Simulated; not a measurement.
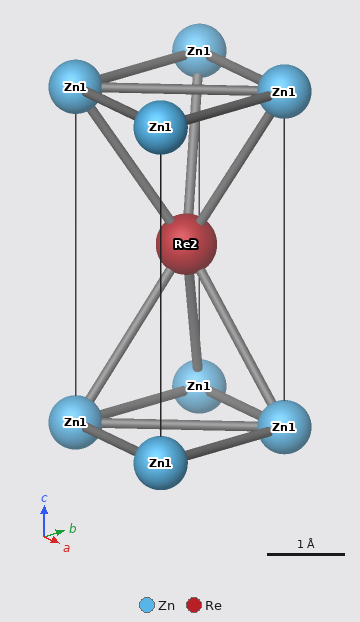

**Figure 1.** The input geometry (ball-and-stick view of the cell of the calculation, seen slightly off an axis; atoms are numbered from 1 in the order of the input). Near neighbours in the crystal (not all of them lie inside the picture): Zn has 6 Re at 2.75 Å and 6 Zn at 2.75 Å; Re has 6 Re at 2.75 Å and 6 Zn at 2.75 Å.

**Run report: ZnRe, single-point calculation**

The run: single-point calculation of ZnRe (2 atoms in the cell). Method and program: DFT r2SCAN, scalar-relativistic, plane waves, PAW, no spin polarisation.

The structure derives from a Materials Project entry. Figures and captions count atoms from 1; the log counts them from 0 in places.

Input
```yaml
crystal:
  lattice:
    - [2.7482183437, 0.0, 0.0]
    - [-1.3741091718, 2.3800269008, 0.0]
    - [0.0, 0.0, 4.494066]
  atoms:
    - { symbol: Zn, position: [0.0, 0.0, 0.0] }
    - { symbol: Re, position: [0.3333333333, 0.6666666667, 0.5] }
basis:
  ecutwfc: 500
kpoints:
  mp_grid: { grid: [21, 21, 10] }
hamiltonian:
  xc: r2scan
scf:
  occupations: { method: gaussian, width: 0.15 }
output:
  forces: true
  stress: true
  eigenvalues: true
```

Machine: 1 thread of an Arm (aarch64) CPU, shared host.

Launched with:
```bash
dft run input.yaml --threads 1 --pin off --max-ram 1228MiB --backend cpu --events-out ev --progress --plain --runs-dir out
```

Output
```
Engine: dft, aarch64-unknown-linux-gnu
Pseudopotentials: kind: paw
Pseudopotential: Zn, paw, valence charge 12, recommended cutoff 500 eV (meta_gga), Zn.paw
Pseudopotential: Re, paw, valence charge 15, recommended cutoff 500 eV (meta_gga), Re.paw
Functional definition: r2SCAN
  parameter k0 = 0.174
  parameter k1 = 0.065
  parameter a1 = 4.9479
  exchange = r2scan_x(k0 = k0, k1 = k1, a1 = a1)
  correlation = r2scan_c
Crystal: 2 atoms, lattice volume = 29.395 Å³
Basis set: ecut = 500 eV, 713 PW (Γ), exchange–correlation on 96×96×144 points (64 copies of the dense FFT grid, shifted against one another)
Bands: 18, of which v1, the nominal top of the filled ones, is band 14 counted from 1 (13 counted from 0)
Symmetry: 12 space group operations
Space group: P-6m2 (ITA 187), of the structure as read, at distance tolerance 3.1e-5 Å
k-points: 288 of 4410 (time reversal used)
Non-local potential: Zn, projectors of the file, l = 0: 2, l = 1: 2, l = 2: 3, l = 3: 1
Non-local potential: Re, projectors of the file, l = 0: 3, l = 1: 2, l = 2: 2, l = 3: 1
PAW form: soft (Blöchl's): semilocal exchange-correlation on the pseudo side does not see the compensation charge
PAW frozen core: Zn, regenerated for the run's functional (the file was generated under x = pbe(κ = 0.804, μ = 0.2195149727645171), c = pbe(β = 0.06672455060314922))
PAW frozen core: Re, regenerated for the run's functional (the file was generated under x = pbe(κ = 0.804, μ = 0.2195149727645171), c = pbe(β = 0.06672455060314922))
PAW one-centre angular grid: Zn, 590 points (default); XC on 261 of its mesh's 2673 points in the sphere
PAW one-centre angular grid: Re, 590 points (default); XC on 160 Gauss nodes
Initial density: superposition of atomic densities (neutral atoms: chi_scale 0, normalization atom), corrected by the library's trained network
Initial wavefunctions: pseudopotential atomic-orbital guess
Functional: x = r2scan, c = r2scan; τ floored in thin density (d = 2e-4 eV/Å³)
SCF iter   1: F=—  HF=-14206.056654 eV  |F-HF|=—  |Δ(HF+E_count)|=         —  Δρ=2.00e-2  dr2=7.84e-2  dr2_τ=6.70e-2  ethr=1.77e-3  ⟨swp⟩=5.0  Hψ=25130  notcnv=0
preconditioner: auto → none  [metal: Δε(μ)=0.002 eV  Ē_g=10.728 eV  σ=0.150 eV  W_gap=0.01  n_scr=8 (ndim 8)  ℏωp=29.9 eV  f_vac=0.000  D(μ)=1.15/eV (n_scr^D=8)  sad-step TF]
SCF iter   2: F=—  HF=-14206.057366 eV  |F-HF|=—  |Δ(HF+E_count)|=   7.12e-4  Δρ=5.41e-3  dr2=3.64e-3  dr2_τ=9.64e-4  ethr=2.90e-4  ⟨swp⟩=2.0  Hψ=11427  notcnv=0  defer=43
SCF iter   3: F=—  HF=-14206.054714 eV  |F-HF|=—  |Δ(HF+E_count)|=   2.65e-3  Δρ=3.71e-3  dr2=2.08e-3  dr2_τ=2.22e-4  ethr=1.35e-5  ⟨swp⟩=2.0  Hψ=7897  notcnv=0  defer=43
SCF iter   4: F=—  HF=-14206.055043 eV  |F-HF|=—  |Δ(HF+E_count)|=   3.29e-4  Δρ=1.91e-3  dr2=1.60e-3  dr2_τ=1.56e-4  ethr=7.69e-6  ⟨swp⟩=2.3  Hψ=8275  notcnv=0  defer=43
SCF iter   5: F=—  HF=-14206.054901 eV  |F-HF|=—  |Δ(HF+E_count)|=   1.42e-4  Δρ=6.11e-4  dr2=3.58e-5  dr2_τ=5.31e-6  ethr=5.93e-6  ⟨swp⟩=2.1  Hψ=6149  notcnv=0  defer=43
SCF iter   6: F=—  HF=-14206.054958 eV  |F-HF|=—  |Δ(HF+E_count)|=   5.75e-5  Δρ=1.61e-4  dr2=3.15e-6  dr2_τ=7.16e-7  ethr=1.33e-7  ⟨swp⟩=2.0  Hψ=8146  notcnv=0  defer=43
SCF iter   7: F=-14206.054962 eV  HF=-14206.054962 eV  |F-HF|=2.78e-8  |Δ(HF+E_count)|=   3.38e-6  Δρ=2.33e-5  dr2=7.09e-8  dr2_τ=6.07e-9  ethr=3.70e-10  ⟨swp⟩=5.5  Hψ=27399  notcnv=0
SCF 1 converged in 7 iterations: F = -14206.054962 eV  dr2 = 7.09e-8
  greatest PAW one-centre occupation: 1.000 electrons in one spin orbital (limit 2), on the Re atom at site 1 (counted from 0), in its partial waves of l = 0
SCF converged after 7 iterations
Free energy (F): -14206.054962 eV
Harris-Foulkes:  -14206.054962 eV  (|F-HF|=2.78e-8)
Internal energy: -14206.042970 eV  (E = F + TS)
E sigma→0 (E₀):  -14206.048966 eV
Entropy (-TS):   -0.011992 eV (-5.996 meV/atom)
Fermi energy:    17.580817 eV
--- Per-component energies (eV) ---
  E_band       = -56.151107
  E_kinetic    = 669.508431
  E_local      = -2297.199233  (includes V_loc(G=0)·N_el)
  E_nonlocal   = 663.715877
  E_hartree    = 913.000764
  E_xc         = -510.691523
  E_vxc        = -394.235114  (∫ρ·V_xc dr)
  E_paw        = -10534.913977  (= ΣΔE_a)
  E_vpaw       = -544.791488  (= ΣTr[D̂ρ^β])
  E_aug_tail   = -0.000101  (compensation charges beyond the density's cutoff)
  E_vtau       = 20.857792  (kinetic-family band-sum trace: ∫τ·v_τ [+ j·A + Jᵃ·Aᵃ] dr)
  E_ewald      = -3108.809718
  E_core_change = -0.653489  (= ΣΔE_core)
  E_smearing   = -0.011992  (= −TS)
  E_closure    = 0.000000  (closes the sum)
  Σ components = -14206.054962   (vs F -14206.054962, Δ=0.00e0)
--- Forces (eV/Å), atoms counted from 1 ---
  atom   1  Zn     0.00000000     0.00000000     0.00000000
  atom   2  Re     0.00000000     0.00000000     0.00000000
  max |Σ_I F_I| component: 4.63e-17 eV/Å
--- Stress (GPa, compression-positive) ---
       -6.650820      -0.000000       0.000000
       -0.000000      -6.650820       0.000000
        0.000000       0.000000      -6.712232
  P = ⅓ Tr σ = -6.6713 GPa (-66.713 kbar)
--- Band table (eV; the first three rows and the last of 288) ---
  k-point 0: bands = ["-64.4727", "-25.8610", "-25.1496", "-25.1496", "6.8186", "9.3382", "9.9878", "9.9878", "10.3911", "10.3911", "12.2546", "15.8086", "16.2621", "16.2621", "19.4845", "19.4845", "22.6211", "32.1176"]
  k-point 1: bands = ["-64.4727", "-25.8614", "-25.1496", "-25.1496", "6.9188", "9.3438", "9.9861", "9.9861", "10.3905", "10.3905", "12.1424", "15.5522", "16.2702", "16.2702", "19.4781", "19.4781", "23.0683", "32.1130"]
  k-point 2: bands = ["-64.4727", "-25.8627", "-25.1496", "-25.1496", "7.2137", "9.3556", "9.9817", "9.9817", "10.3889", "10.3889", "11.7893", "15.0181", "16.2916", "16.2916", "19.4611", "19.4611", "24.1793", "32.1058"]
  k-point 287: bands = ["-64.3743", "-25.8482", "-25.8443", "-25.6977", "9.7569", "9.9223", "9.9746", "9.9762", "10.0047", "14.1951", "14.2546", "14.8501", "15.5129", "17.5773", "18.8480", "22.7350", "23.9315", "24.7773"]
```

Key numbers

```tsv
quantity	value
outcome	converged
space group (tolerance 0.01 Å)	P-6m2 (187)
electrons treated	27
free energy	−14206.0550 eV
Fermi energy	17.581 eV
gap on the k-point mesh	none (metallic)
pressure	−6.67 GPa
largest force (length of the vector)	under 0.001 eV/Å
wall time	40 s
peak memory	0.57 GiB
```

Remarks

Spin–orbit coupling is left out, which matters for Re. The cell is under a tension of 6.7 GPa at this level, so it is not at its equilibrium volume.
